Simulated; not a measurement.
## Single-point calculation, with input and output: Ag

- system: Ag (Fm-3m, 16 atoms in the cell)
- method: DFT, PBE, plane waves, PAW, no spin polarisation

The structure derives from a Materials Project entry. Figures and captions count atoms from 1; the log counts them from 0 in places.

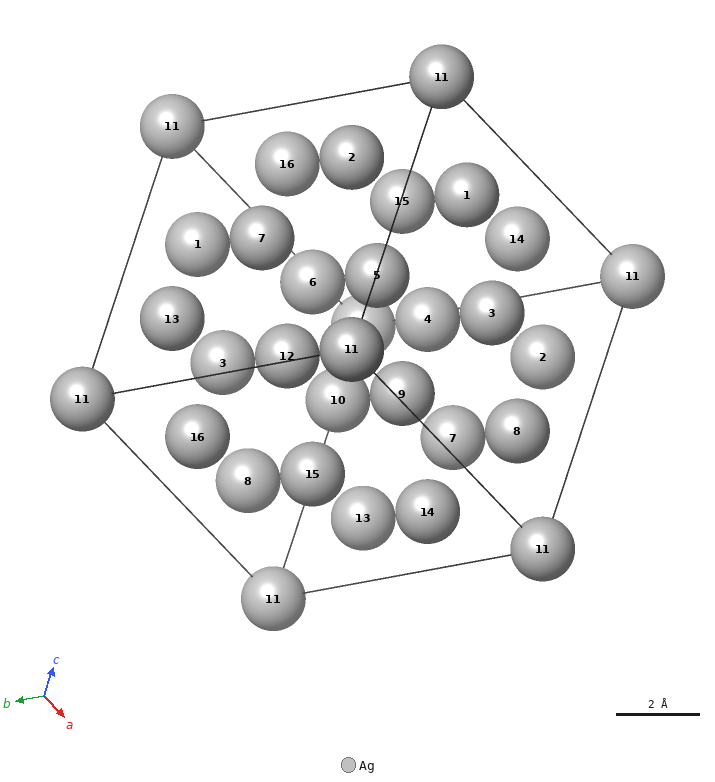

The structure (spheres-only view of the cell of the calculation, seen at an oblique angle; atoms are numbered from 1 in the order of the input).

Input file:
```yaml
crystal:
  lattice:
    - [-4.1474981826, 4.1474981826, -4.1474981826]
    - [4.1474981826, 4.1474981826, 4.1474981826]
    - [4.1474981826, -4.1474981826, -4.1474981826]
  atoms:
    - { symbol: Ag, position: [0.25, 0.0, 0.75] }
    - { symbol: Ag, position: [0.0, 0.25, 0.75] }
    - { symbol: Ag, position: [0.5, 0.0, 0.5] }
    - { symbol: Ag, position: [0.75, 0.5, 0.75] }
    - { symbol: Ag, position: [0.25, 0.25, 0.5] }
    - { symbol: Ag, position: [0.5, 0.75, 0.75] }
    - { symbol: Ag, position: [0.0, 0.5, 0.5] }
    - { symbol: Ag, position: [0.75, 0.0, 0.25] }
    - { symbol: Ag, position: [0.5, 0.25, 0.25] }
    - { symbol: Ag, position: [0.75, 0.75, 0.5] }
    - { symbol: Ag, position: [0.0, 0.0, 0.0] }
    - { symbol: Ag, position: [0.25, 0.5, 0.25] }
    - { symbol: Ag, position: [0.0, 0.75, 0.25] }
    - { symbol: Ag, position: [0.75, 0.25, 0.0] }
    - { symbol: Ag, position: [0.5, 0.5, 0.0] }
    - { symbol: Ag, position: [0.25, 0.75, 0.0] }
basis:
  ecutwfc: 420
  xc_grid: 2
kpoints:
  mp_grid: { grid: [5, 5, 5], shift: [0.5, 0.5, 0.5] }
hamiltonian:
  xc: pbe
scf:
  occupations: { method: gaussian, width: 0.1 }
  mixing: { algorithm: msr1, beta: 0.05 }
output:
  forces: true
  eigenvalues: true
  stress: true
```

Machine: 4 threads of Intel Xeon @ 2.70GHz, 189 GiB of memory available, shared host.

Run as:
```bash
dft run input.yaml --threads 4 --pin off --max-ram 8192MiB --backend cpu --events-out ev --progress --plain --runs-dir out
```

What the program printed:
```
Engine: dft, x86_64-unknown-linux-gnu
Pseudopotentials: kind: paw
Pseudopotential: Ag, paw, valence charge 19, recommended cutoff 420 eV (normal), Ag.paw
Functional definition: PBE
  parameter kappa = 0.804
  parameter beta = 0.06672455060314922
  exchange = pbe_x(kappa = kappa, mu = beta*pi^2/3)
  correlation = pbe_c(beta = beta)
Crystal: 16 atoms, lattice volume = 285.377 Å³
Basis set: ecut = 420 eV, 5481 PW (Γ), exchange–correlation on 100×100×100 points (8 copies of the dense FFT grid, shifted against one another)
Bands: 183, of which v1, the nominal top of the filled ones, is band 152 counted from 1 (151 counted from 0)
Symmetry: 768 space group operations
Space group: Fm-3m (ITA 225), of the structure as read, at distance tolerance 6.6e-5 Å
k-points: 10 of 125
Non-local potential: Ag, projectors of the file, l = 0: 3, l = 1: 2, l = 2: 2, l = 3: 1
PAW form: soft (Blöchl's): semilocal exchange-correlation on the pseudo side does not see the compensation charge
PAW one-centre angular grid: Ag, 590 points (default); XC on 64 Gauss nodes
Initial density: superposition of atomic densities (neutral atoms: chi_scale 0, normalization atom), corrected by the library's trained network
Initial wavefunctions: pseudopotential atomic-orbital guess
Functional: x = pbe(κ = 0.804, μ = 0.2195149727645171), c = pbe(β = 0.06672455060314922)
SCF iter   1: F=—  HF=-121448.838547 eV  |F-HF|=—  |Δ(HF+E_count)|=         —  Δρ=7.95e-4  dr2=3.62e-4  ethr=1.77e-3  ⟨swp⟩=4.5  Hψ=5418  notcnv=0  defer=74
preconditioner: auto → Resta (q_TF=auto, 2.757 Å⁻¹)  ε∞=8.7  [insulator: Δε(μ)=0.110 eV  Ē_g=10.509 eV  σ=0.100 eV  W_gap=0.56  n_scr=86 (ndim 8)  ℏωp=29.2 eV  f_vac=0.000  D(μ)=7.94/eV (n_scr^D=54)  ε∞_Penn≈8.7]
SCF iter   2: F=—  HF=-121448.844283 eV  |F-HF|=—  |Δ(HF+E_count)|=   5.74e-3  Δρ=7.70e-4  dr2=3.43e-4  ethr=1.19e-7  ⟨swp⟩=3.0  Hψ=4511  notcnv=0  defer=106
SCF iter   3: F=—  HF=-121448.845921 eV  |F-HF|=—  |Δ(HF+E_count)|=   1.64e-3  Δρ=3.20e-4  dr2=5.60e-5  ethr=1.13e-7  ⟨swp⟩=2.9  Hψ=3051  notcnv=0  defer=69
automatic band count: iteration 3 solves 176 bands in place of 183: the levels show a gap, and the empty bands left out lie too high to hold charge; the band table lists the bands solved (type scf.n_extra_bands for more)
SCF iter   4: F=—  HF=-121448.845539 eV  |F-HF|=—  |Δ(HF+E_count)|=   3.82e-4  Δρ=1.47e-4  dr2=1.94e-5  ethr=1.84e-8  ⟨swp⟩=2.0  Hψ=2475  notcnv=0  defer=69
SCF iter   5: F=—  HF=-121448.845593 eV  |F-HF|=—  |Δ(HF+E_count)|=   5.43e-5  Δρ=7.82e-5  dr2=9.87e-6  ethr=6.37e-9  ⟨swp⟩=2.0  Hψ=2475  notcnv=0  defer=69
SCF iter   6: F=—  HF=-121448.845595 eV  |F-HF|=—  |Δ(HF+E_count)|=   1.21e-6  Δρ=5.38e-5  dr2=5.08e-6  ethr=3.25e-9  ⟨swp⟩=1.0  Hψ=1588  notcnv=0  defer=69
SCF iter   7: F=—  HF=-121448.845595 eV  |F-HF|=—  |Δ(HF+E_count)|=   6.24e-7  Δρ=1.24e-5  dr2=3.23e-7  ethr=1.67e-9  ⟨swp⟩=1.0  Hψ=1588  notcnv=0  defer=69
SCF iter   8: F=-121448.845595 eV  HF=-121448.845595 eV  |F-HF|=2.39e-9  |Δ(HF+E_count)|=   4.67e-8  Δρ=2.58e-6  dr2=1.46e-8  ethr=3.29e-11  ⟨swp⟩=5.9  Hψ=6430  notcnv=0
SCF 1 converged in 8 iterations: F = -121448.845595 eV  dr2 = 1.46e-8
  greatest PAW one-centre occupation: 1.000 electrons in one spin orbital (limit 2), on the Ag atom at site 15 (counted from 0), in its partial waves of l = 0
```

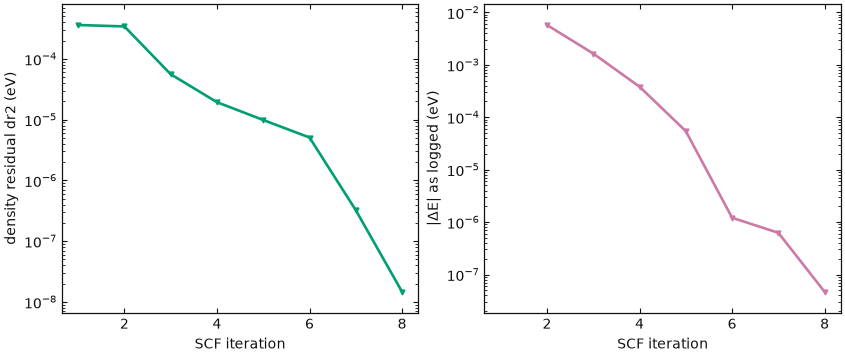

Convergence of the self-consistent field: density residual dr2 and size of the energy change against the SCF iteration. The residual falls at every step.

```
SCF converged after 8 iterations
Free energy (F): -121448.845595 eV
Harris-Foulkes:  -121448.845595 eV  (|F-HF|=2.39e-9)
Internal energy: -121448.805825 eV  (E = F + TS)
E sigma→0 (E₀):  -121448.825710 eV
Entropy (-TS):   -0.039770 eV (-2.486 meV/atom)
Fermi energy:    16.343775 eV
--- Per-component energies (eV) ---
  E_band       = -4010.340376
  E_kinetic    = 8431.575984
  E_local      = -36220.228462  (includes V_loc(G=0)·N_el)
  E_nonlocal   = 1280.569487
  E_hartree    = 16418.564413
  E_xc         = -2955.604165
  E_vxc        = -3755.204946  (∫ρ·V_xc dr)
  E_paw        = -62432.147564  (= ΣΔE_a)
  E_vpaw       = -6584.167933  (= ΣTr[D̂ρ^β])
  E_aug_tail   = 0.005252  (compensation charges beyond the density's cutoff)
  E_ewald      = -45971.540771
  E_smearing   = -0.039770  (= −TS)
  E_closure    = 0.000000  (closes the sum)
  Σ components = -121448.845595   (vs F -121448.845595, Δ=0.00e0)
--- Forces (eV/Å), atoms counted from 1 ---
  atom   1  Ag    -0.00000000     0.00000000    -0.00000000
  atom   2  Ag     0.00000000    -0.00000000     0.00000000
  atom   3  Ag     0.00000000    -0.00000000    -0.00000000
  atom   4  Ag     0.00000000     0.00000000    -0.00000000
  atom   5  Ag    -0.00000000    -0.00000000    -0.00000000
  atom   6  Ag     0.00000000    -0.00000000    -0.00000000
  atom   7  Ag     0.00000000     0.00000000    -0.00000000
  atom   8  Ag     0.00000000     0.00000000    -0.00000000
  atom   9  Ag    -0.00000000    -0.00000000     0.00000000
  atom  10  Ag     0.00000000     0.00000000     0.00000000
  atom  11  Ag     0.00000000    -0.00000000    -0.00000000
  atom  12  Ag    -0.00000000    -0.00000000    -0.00000000
  atom  13  Ag     0.00000000     0.00000000     0.00000000
  atom  14  Ag     0.00000000     0.00000000    -0.00000000
  atom  15  Ag     0.00000000     0.00000000    -0.00000000
  atom  16  Ag    -0.00000000     0.00000000    -0.00000000
  max |Σ_I F_I| component: 3.43e-26 eV/Å
--- Stress (GPa, compression-positive) ---
        0.004018       0.000000       0.000000
       -0.000000       0.004018       0.000000
        0.000000      -0.000000       0.004018
  P = ⅓ Tr σ = 0.0040 GPa (0.040 kbar)
--- Band table (eV; the first three rows and the last of 10) ---
  k-point 0: bands = ["-75.4849", "-75.4756", "-75.4756", "-75.4756", "-75.4721", "-75.4721", "-75.4721", "-75.4721", "-75.4721", "-75.4721", "-75.4703", "-75.4703", "-75.4703", "-75.4684", "-75.4684", "-75.4684", "-39.0154", "-39.0154", "-39.0154", "-38.9995", "-38.9995", "-38.9995", "-38.9963", "-38.9963", "-38.9963", "-38.9963", "-38.9963", "-38.9963", "-38.9805", "-38.9805", "-38.9805", "-38.9615", "-38.9615", "-38.9615", "-38.9483", "-38.9483", "-38.9483", "-38.9448", "-38.9448", "-38.9448",
      "-38.9448", "-38.9448", "-38.9448", "-38.9413", "-38.9413", "-38.9413", "-38.9267", "-38.9267", "-38.9267", "-38.9207", "-38.9207", "-38.9207", "-38.9171", "-38.9171", "-38.9171", "-38.9171", "-38.9171", "-38.9171", "-38.9051", "-38.9051", "-38.9051", "-38.9045", "-38.8934", "-38.8934", "9.2056", "10.3498", "10.3498", "10.3498", "10.4810", "10.4810", "10.4810", "10.8166", "10.8166", "10.8166", "10.9698", "10.9698", "10.9698", "11.0091", "11.0091", "11.0091",
      "11.0091", "11.0091", "11.0091", "11.4712", "11.4712", "11.4712", "11.4846", "11.4846", "11.4846", "11.4846", "11.4846", "11.4846", "11.6281", "11.6281", "11.6281", "11.6783", "11.7349", "11.7349", "11.7349", "11.7349", "11.7349", "11.7349", "11.8123", "11.8123", "11.9628", "11.9628", "11.9628", "11.9932", "11.9932", "11.9932", "12.1336", "12.1336", "12.1336", "12.3890", "12.3890", "12.3890", "12.4537", "12.4537", "12.4537", "12.4537",
      "12.4537", "12.4537", "12.6232", "12.6232", "12.6232", "12.6703", "12.6703", "13.0380", "13.0380", "13.0380", "13.0380", "13.0380", "13.0380", "13.0976", "13.0976", "13.0976", "13.2534", "13.2534", "13.2534", "13.2625", "13.2625", "13.2625", "13.5609", "13.5609", "13.5609", "14.1905", "14.1905", "14.1905", "15.9622", "15.9622", "15.9622", "15.9622", "15.9622", "15.9622", "17.8200", "17.8200", "17.8200", "17.8833", "17.8833", "17.8833",
      "21.9356", "21.9356", "21.9356", "23.6249", "23.6249", "23.6249", "23.8034", "23.8034", "23.8034", "23.8034", "23.8034", "23.8034", "25.5672", "25.5672", "25.5672", "25.6426"]
  k-point 1: bands = ["-75.4825", "-75.4792", "-75.4767", "-75.4767", "-75.4727", "-75.4727", "-75.4710", "-75.4710", "-75.4707", "-75.4707", "-75.4700", "-75.4700", "-75.4696", "-75.4696", "-75.4690", "-75.4685", "-39.0085", "-39.0085", "-39.0074", "-39.0074", "-39.0069", "-39.0058", "-39.0058", "-39.0004", "-39.0004", "-38.9988", "-38.9987", "-38.9987", "-38.9809", "-38.9809", "-38.9700", "-38.9609", "-38.9551", "-38.9521", "-38.9521", "-38.9485", "-38.9485", "-38.9464", "-38.9464", "-38.9453",
      "-38.9453", "-38.9363", "-38.9362", "-38.9362", "-38.9301", "-38.9301", "-38.9291", "-38.9276", "-38.9276", "-38.9269", "-38.9241", "-38.9241", "-38.9238", "-38.9238", "-38.9195", "-38.9195", "-38.9128", "-38.9128", "-38.9114", "-38.9053", "-38.9053", "-38.8999", "-38.8995", "-38.8956", "9.7404", "10.4019", "10.5087", "10.5087", "10.5295", "10.5585", "10.5585", "10.7195", "10.7195", "10.7425", "10.7425", "10.7594", "10.8278", "10.8320", "10.8320", "10.8320",
      "10.8320", "10.8424", "10.8424", "11.1458", "11.1458", "11.2689", "11.3755", "11.3755", "11.3764", "11.3764", "11.5351", "11.5351", "11.5693", "11.5982", "11.8225", "11.8225", "11.9210", "11.9379", "11.9641", "11.9641", "11.9715", "11.9715", "11.9760", "11.9760", "11.9948", "12.0079", "12.0079", "12.0519", "12.1234", "12.1234", "12.1307", "12.1482", "12.1482", "12.2793", "12.2793", "12.3442", "12.3442", "12.3947", "12.3947", "12.5231",
      "12.5771", "12.6499", "12.6499", "12.6562", "12.6630", "12.7563", "12.7563", "12.7719", "12.9361", "12.9361", "12.9721", "13.0370", "13.0370", "13.1914", "13.3103", "13.3103", "13.3211", "13.3508", "13.3508", "13.3602", "13.3602", "13.3659", "13.3659", "13.4820", "13.4820", "13.4836", "13.5293", "13.5293", "15.3883", "15.3883", "16.3964", "16.3964", "17.0521", "17.0521", "17.3925", "17.3925", "18.8223", "18.8223", "18.9330", "20.0707",
      "20.1507", "20.1507", "20.5690", "21.5439", "21.5439", "22.8124", "23.4343", "23.4343", "24.1028", "24.1264", "24.1264", "24.5992", "24.5992", "24.6076", "25.4125", "25.4125"]
  k-point 2: bands = ["-75.4858", "-75.4739", "-75.4739", "-75.4739", "-75.4739", "-75.4725", "-75.4725", "-75.4725", "-75.4725", "-75.4711", "-75.4711", "-75.4711", "-75.4711", "-75.4684", "-75.4680", "-75.4680", "-39.0199", "-39.0199", "-39.0186", "-38.9960", "-38.9960", "-38.9960", "-38.9960", "-38.9924", "-38.9924", "-38.9924", "-38.9924", "-38.9843", "-38.9843", "-38.9843", "-38.9843", "-38.9606", "-38.9606", "-38.9606", "-38.9606", "-38.9462", "-38.9462", "-38.9444", "-38.9444", "-38.9443",
      "-38.9443", "-38.9443", "-38.9443", "-38.9430", "-38.9430", "-38.9405", "-38.9405", "-38.9405", "-38.9405", "-38.9179", "-38.9179", "-38.9179", "-38.9179", "-38.9124", "-38.9124", "-38.9124", "-38.9124", "-38.9097", "-38.9097", "-38.9097", "-38.9097", "-38.8946", "-38.8927", "-38.8927", "9.0098", "10.2594", "10.2718", "10.2718", "10.3768", "10.3931", "10.3931", "10.9804", "10.9804", "10.9804", "10.9804", "11.1942", "11.1942", "11.1942", "11.1942", "11.2497",
      "11.2497", "11.2497", "11.2497", "11.3350", "11.3350", "11.3350", "11.3350", "11.4929", "11.4929", "11.4929", "11.4929", "11.5332", "11.5332", "11.5332", "11.5332", "11.6722", "11.6722", "11.6722", "11.6722", "11.6985", "11.7429", "11.7429", "11.7429", "11.7429", "11.7722", "11.7722", "12.0401", "12.0401", "12.0401", "12.0401", "12.2175", "12.2175", "12.2175", "12.2175", "12.4365", "12.4365", "12.4365", "12.4365", "12.4771", "12.4771",
      "12.4771", "12.4771", "12.5977", "12.5977", "12.5977", "12.5977", "12.6572", "12.7117", "12.8470", "12.8470", "12.8470", "12.8470", "12.8954", "12.8954", "12.8954", "12.8954", "13.3522", "13.3522", "13.3848", "13.4494", "13.4494", "13.5642", "13.5642", "13.6265", "13.6265", "14.9569", "14.9569", "14.9569", "14.9569", "15.8101", "15.8101", "15.8101", "15.8101", "16.8104", "16.8104", "16.8104", "16.8104", "17.3441", "18.2631", "18.2631",
      "22.7771", "22.7771", "23.5794", "23.6944", "23.6944", "23.6944", "23.6944", "24.3401", "24.3401", "24.3401", "24.3401", "24.7161", "24.7161", "24.7161", "24.7161", "26.2583"]
  k-point 9: bands = ["-75.4771", "-75.4771", "-75.4771", "-75.4771", "-75.4771", "-75.4771", "-75.4725", "-75.4725", "-75.4725", "-75.4725", "-75.4680", "-75.4680", "-75.4680", "-75.4680", "-75.4680", "-75.4680", "-39.0282", "-39.0282", "-39.0282", "-39.0282", "-38.9831", "-38.9831", "-38.9831", "-38.9831", "-38.9831", "-38.9831", "-38.9831", "-38.9831", "-38.9831", "-38.9831", "-38.9831", "-38.9831", "-38.9574", "-38.9574", "-38.9574", "-38.9574", "-38.9574", "-38.9574", "-38.9450", "-38.9450",
      "-38.9450", "-38.9450", "-38.9450", "-38.9450", "-38.9179", "-38.9179", "-38.9179", "-38.9179", "-38.9179", "-38.9179", "-38.9179", "-38.9179", "-38.9179", "-38.9179", "-38.9179", "-38.9179", "-38.9123", "-38.9123", "-38.9123", "-38.9123", "-38.9123", "-38.9123", "-38.9123", "-38.9123", "10.2515", "10.2515", "10.2515", "10.2515", "10.6419", "10.6419", "10.6419", "10.6419", "10.6419", "10.6419", "10.9245", "10.9245", "10.9245", "10.9245", "10.9245", "10.9245",
      "11.0020", "11.0020", "11.0020", "11.0020", "11.0020", "11.0020", "11.4906", "11.4906", "11.4906", "11.4906", "11.4906", "11.4906", "11.4906", "11.4906", "11.4906", "11.4906", "11.4906", "11.4906", "11.7173", "11.7173", "11.7173", "11.7173", "11.7173", "11.7173", "11.7173", "11.7173", "12.5485", "12.5485", "12.5485", "12.5485", "12.5485", "12.5485", "12.5485", "12.5485", "12.5485", "12.5485", "12.5485", "12.5485", "12.6975", "12.6975",
      "12.6975", "12.6975", "12.6975", "12.6975", "12.7076", "12.7076", "12.7076", "12.7076", "12.7076", "12.7076", "13.0396", "13.0396", "13.0396", "13.0396", "13.0396", "13.0396", "13.4337", "13.4337", "13.4337", "13.4337", "13.4337", "13.4337", "13.4337", "13.4337", "13.6273", "13.6273", "13.6273", "13.6273", "13.6273", "13.6273", "16.0764", "16.0764", "16.0764", "16.0764", "19.7315", "19.7315", "19.7315", "19.7315", "22.1502", "22.1502",
      "22.1502", "22.1502", "22.1502", "22.1502", "22.1502", "22.1502", "22.1502", "22.1502", "22.1502", "22.1502", "23.0410", "23.0410", "23.0410", "23.0411", "23.0411", "23.0411"]
```

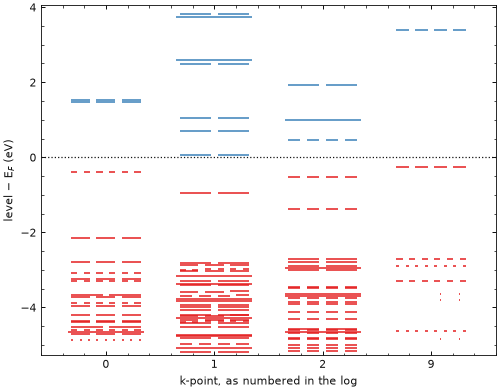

Kohn–Sham levels near the Fermi level (dotted) at the few k-points that the log prints; levels within 0.02 eV of each other stand side by side. The system is metallic on the full mesh.

Summary:

```csv
quantity,value
outcome,converged
space group (tolerance 0.01 Å),Fm-3m (225)
electrons treated,304
free energy,−121448.8456 eV
Fermi energy,16.344 eV
gap on the k-point mesh,none (metallic)
pressure,0.00 GPa
largest force (length of the vector),under 0.001 eV/Å
wall time,12 s (CPU time 34 s)
peak memory,1.3 GiB
```

Notes:

Settings chosen away from the usual ones: scf.mixing.algorithm set to msr1; scf.mixing.beta set to 0.05; kpoints.mp_grid.shift set to [0.5, 0.5, 0.5] (from [0.0, 0.0, 0.0]).
